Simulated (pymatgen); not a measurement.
# LiMnO₂: powder lines when the lattice is scaled

LiMnO₂ (space group I4₁md, No. 109), a = 4.086 Å and c = 8.448 Å (computed by DFT). Kinematic patterns for Co Kα radiation (1.7903 Å), computed for this cell and for copies with all axes scaled by −1.0 % and +1.0 %.

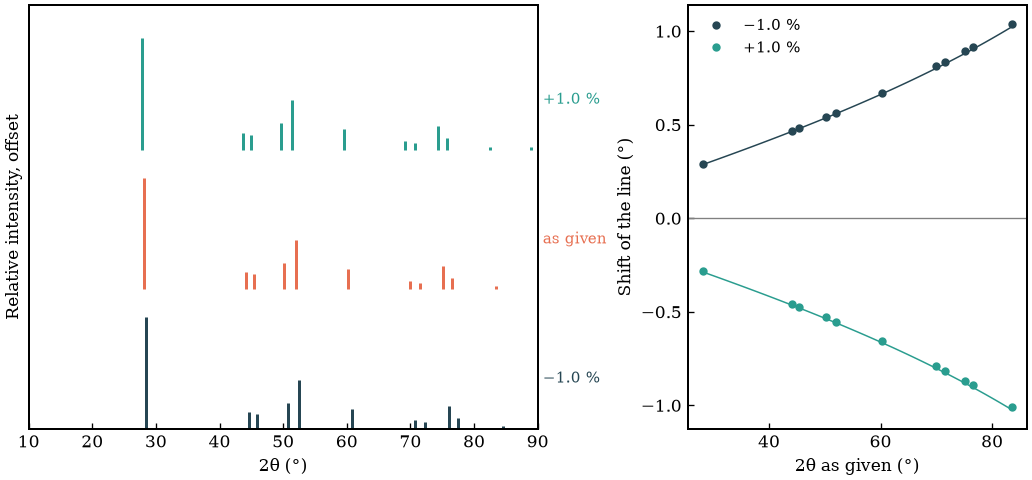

When every axis shrinks by 1.0 %, (101) at 28.17° moves by 0.29° and (301) at 83.48° by 1.04°. Differentiating Bragg's law gives Δ(2θ) = −2 tan θ · Δd/d (the curves on the right), so the same strain shifts lines at high angles most. That's why lattice constants are best taken from them. The structure is taken as given: this run doesn't tell whether it is the form that the compound takes at room conditions.

Wall times of the underlying runs (pymatgen, X-ray powder pattern, LiMnO2): 3 runs, 2.6 to 4.3 s each, on 1 thread of Arm Neoverse N1, shared host.
